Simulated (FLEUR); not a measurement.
# A series of single points on Hf

System: Hf (2 atoms in the cell).
Method: Kohn-Sham DFT of a periodic cell, PBEsol, all-electron, no spin polarisation (FLEUR MaX-R8.1 (later development tree)).

The 7 runs differ only in the geometry, by an even scaling of the cell at fixed fractional positions. The structure derives from an entry of the Crystallography Open Database.

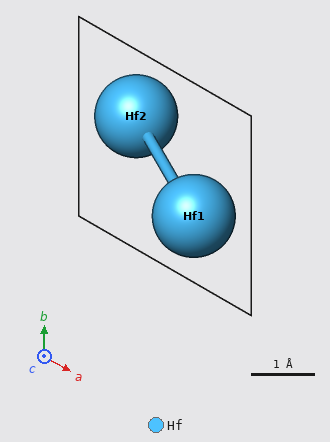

Figure 1. The structure of run 4 (ball-and-stick view of the cell of the calculation, along the c axis; atoms are numbered from 1 in the order of the input). An atom can appear more than once, as a periodic image.

### Input of run 4
```
<?xml version="1.0" encoding="UTF-8" standalone="no"?>
<fleurInput fleurInputVersion="0.39">
   <comment>
      Hf                                                                                                  
   </comment>
   <calculationSetup>
      <cutoffs Kmax="4.1" Gmax="12.7" GmaxXC="12.7" numbands="0"/>
      <scfLoop itmax="60" minDistance="0.00001" maxIterBroyd="15" imix="Anderson" alpha="0.05" precondParam="0.0" spinf="2.0" sdNocoIR="T"/>
      <coreElectrons ctail="T" frcor="F" kcrel="0" coretail_lmax="0"/>
      <xcFunctional name="PBEs" relativisticCorrections="F"/>
      <magnetism jspins="1"/>
      <soc l_soc="F" theta="0.0" phi="0.0" spav="F"/>
      <expertModes spex="0" secvar="F"/>
      <geometryOptimization l_f="T" forcealpha="1.0" forcemix="BFGS" epsdisp="0.0005" epsforce="0.0002"/>
      <ldaU l_linMix="F" mixParam="0.05" spinf="1.0"/>
   </calculationSetup>
   <cell>
      <bzIntegration valenceElectrons="52.0" mode="hist" fermiSmearingEnergy="0.00183747">
         <kPointListSelection listName="default-1"/>
         <!-- k-points included here -->
         <xi:include xmlns:xi="http://www.w3.org/2001/XInclude" href="kpts.xml"> </xi:include>
      </bzIntegration>
      <!-- symmetry operations included here -->
      <xi:include xmlns:xi="http://www.w3.org/2001/XInclude" href="sym.xml"> </xi:include>
      <bulkLattice scale="1.0">
         <bravaisMatrix>
            <row-1>    6.0408875025088191     0.0000000000000000     0.0000000000000000</row-1>
            <row-2>   -3.0204437512544096     5.2315620386186819     0.0000000000000000</row-2>
            <row-3>    0.0000000000000000     0.0000000000000000     9.5578567930018803</row-3>
         </bravaisMatrix>
      </bulkLattice>
   </cell>
   <atomSpecies>
      <species name="Hafnium (Hf)" element="Hf" atomicNumber="72">
         <mtSphere radius="2.66" gridPoints="879" logIncrement="0.015"/>
         <atomicCutoffs lmax="10" lnonsphr="10"/>
         <electronConfig flipSpins="F">
            <coreConfig>(1s1/2) (2s1/2) (2p1/2) (2p3/2) (3s1/2) (3p1/2) (3p3/2) (4s1/2) (3d3/2) (3d5/2) (4p1/2) (4p3/2) (4d3/2) (4d5/2)</coreConfig>
            <valenceConfig>(5s1/2) (5p1/2) (5p3/2) (6s1/2) (4f5/2) (4f7/2) (5d3/2) (5d5/2)</valenceConfig>
            <stateOccupation state="(5d3/2)" spinUp="0.400000" spinDown="0.400000"/>
            <stateOccupation state="(5d5/2)" spinUp="0.600000" spinDown="0.600000"/>
         </electronConfig>
         <energyParameters s="6" p="6" d="5" f="4"/>
         <lo type="SCLO" l="0" n="5" eDeriv="0"/>
         <lo type="SCLO" l="1" n="5" eDeriv="0"/>
         <lo type="SCLO" l="2" n="5" eDeriv="2"/>
         <lo type="SCLO" l="3" n="4" eDeriv="2"/>
      </species>
   </atomSpecies>
   <atomGroups>
      <atomGroup species="Hafnium (Hf)">
         <relPos label="                   1">-1.000/3.000 1.000/3.000 -1.000/4.000</relPos>
         <relPos label="                   2">1.000/3.000 -1.000/3.000 1.000/4.000</relPos>
         <force calculate="T" relaxXYZ="TTT"/>
      </atomGroup>
   </atomGroups>
   <output dos="F" band="F" slice="F">
      <checks vchk="F" cdinf="F"/>
      <bandDOS minEnergy="-.5*Htr" maxEnergy="0.5*Htr" sigma="0.015" storeEVData="T"/>
      <vacuumDOS vacdos="F" integ="F" star="F" nstars="0" locx1="0.0" locy1="0.0" locx2="0.0" locy2="0.0" nstm="0" tworkf="0.0"/>
      <unfoldingBand unfoldBand="F" supercellX="1" supercellY="1" supercellZ="1"/>
      <plotting iplot="0" polar="F">
         <plot TwoD="T" vec1="  1.0  0.0  0.0" vec2="  0.0  1.0  0.0" vec3="  0.0  0.0  1.0" zero="  0.0  0.0  0.0" file="plot"/>
      </plotting>
      <chargeDensitySlicing numkpt="0" minEigenval="0.0" maxEigenval="0.0" nnne="0" pallst="F"/>
      <specialOutput eonly="F"/>
      <moessbauerParams electricFieldGradient="T" isomerShift="T" coreHyperfine="T" valenceHyperfine="T"/>
      <magneticCircularDichroism mcd="F" energyLo="-10.0" energyUp="0.0"/>
   </output>
  <!-- We include the file relax.xml here to enable relaxations (see documentation) -->
  <xi:include xmlns:xi="http://www.w3.org/2001/XInclude" href="relax.xml"> <xi:fallback/> </xi:include>
</fleurInput>
```

Command:
```bash
inpgen -f crystal.txt -profile fastHighL; fleur_MPI
```

Lattice vectors (Å) and fractional positions of run 4:
```
   3.196700    0.000000    0.000000
  -1.598350    2.768423    0.000000
   0.000000    0.000000    5.057800
Hf  0.666667  0.333333  0.750000
Hf  0.333333  0.666667  0.250000
```

Run 3 has the same physical settings and fractional positions; its lattice vectors (Å) are:
```
   3.175245    0.000000    0.000000
  -1.587622    2.749843    0.000000
   0.000000    0.000000    5.023854
```

### Results, with one run withheld

| run | volume per atom (Å³) | free energy per atom, from the lowest run given (meV) |
| --- | --- | --- |
| 1 | 21.037 | 4.82 |
| 2 | 21.485 | 0.00 |
| 3 | 21.933 | ? |
| 4 | 22.380 | 9.90 |
| 5 | 22.828 | 23.48 |
| 6 | 23.276 | 42.17 |
| 7 | 23.723 | 65.46 |

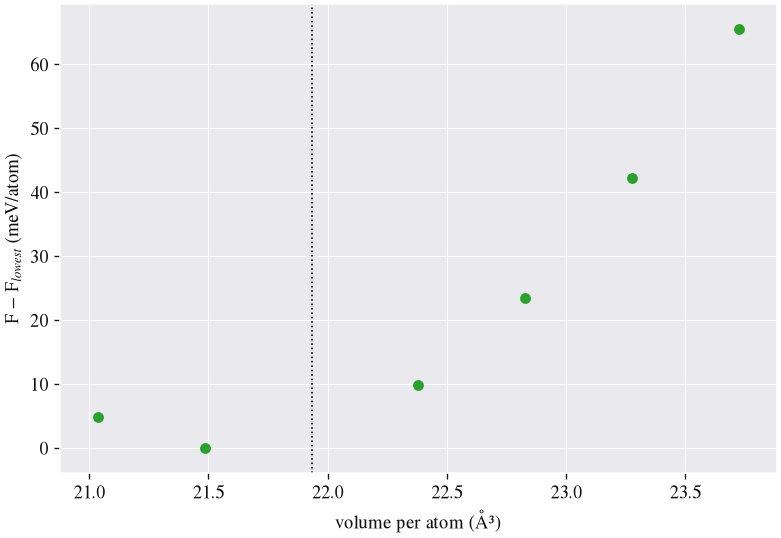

Figure 2. Free energy per atom of the runs given; the dotted line marks run 3.

Estimate the energy of run 3 from the others.

A cubic polynomial in V^(−2/3) (the Birch–Murnaghan form), fitted to the 6 runs given, misses them by at most 0.01 meV per atom. With x = V^(−2/3) − 0.12577 Å⁻², it reads F = 10.885 − 6791 x + 1.0538e+06 x² − 2.2889e+06 x³ (meV per atom). At run 3 it gives 1.90 meV per atom, and the run itself gives 1.91. The fit has its minimum at 21.576 Å³ per atom, where V d²F/dV² gives 113 GPa. Cell shape and fractional positions are held, so this is the stiffness under even scaling; the relaxed bulk modulus wasn't computed.

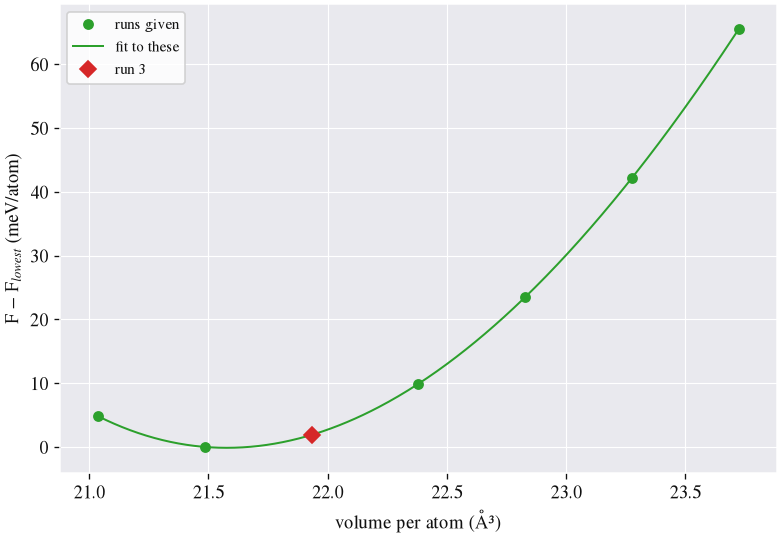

Figure 3. The fit and the withheld run.

### Output (run 3)
```
Welcome to FLEUR        (www.flapw.de)
      MaX-Release 8.1          (www.max-centre.eu)

 ========== k-point set info ==========
 Selected k-point list: default-1
 k-point list type: mesh
 10 x 10 x 5
 Number of k points: 42

 ------------Calculation Setup---------------------------
 Number of MPI-tasks      :            1
 Number of PE/node        :            1
 Number of OMP-threads    :            1
 Most efficient MPI parallelization for:
           1           2           3           6           7          14          21          42
 Additional eigenvalue parallelization possible
 Number of basis functions:          410
 Approximate size of matrices (H+S) per k-point:         0.003 GB
 --------------------------------------------------------

 Iteration:     1   Distance:       9.15310239 me/bohr^3

 Iteration:     2   Distance:       8.20113461 me/bohr^3

 Iteration:     3   Distance:       4.55641022 me/bohr^3

 Iteration:     4   Distance:       1.05265050 me/bohr^3

 Iteration:     5   Distance:       0.86227082 me/bohr^3

 Iteration:     6   Distance:       0.28654451 me/bohr^3

 Iteration:     7   Distance:       0.26291175 me/bohr^3

 Iteration:     8   Distance:       0.03061914 me/bohr^3

 Iteration:     9   Distance:       0.00841091 me/bohr^3

 Iteration:    10   Distance:       0.00516604 me/bohr^3

 Iteration:    11   Distance:       0.00113981 me/bohr^3

 Iteration:    12   Distance:       0.00049895 me/bohr^3

 Iteration:    13   Distance:       0.00003651 me/bohr^3

 Iteration:    14   Distance:       0.00001123 me/bohr^3

 Iteration:    15   Distance:       0.00000753 me/bohr^3

 ********************************************************************
 Run finished successfully
 Stop message:
   all done
 ********************************************************************
```

Notes: Spin–orbit coupling is left out, which matters for Hf.

Wall time of the runs with 2 atoms in the input: PBEsol equation of state (6 runs), 36 to 41 s each; PBEsol single point, 65 s. They ran on one thread of Arm Neoverse V2. Each time covers all that its run computed. The hosts were shared, so the times are rough.
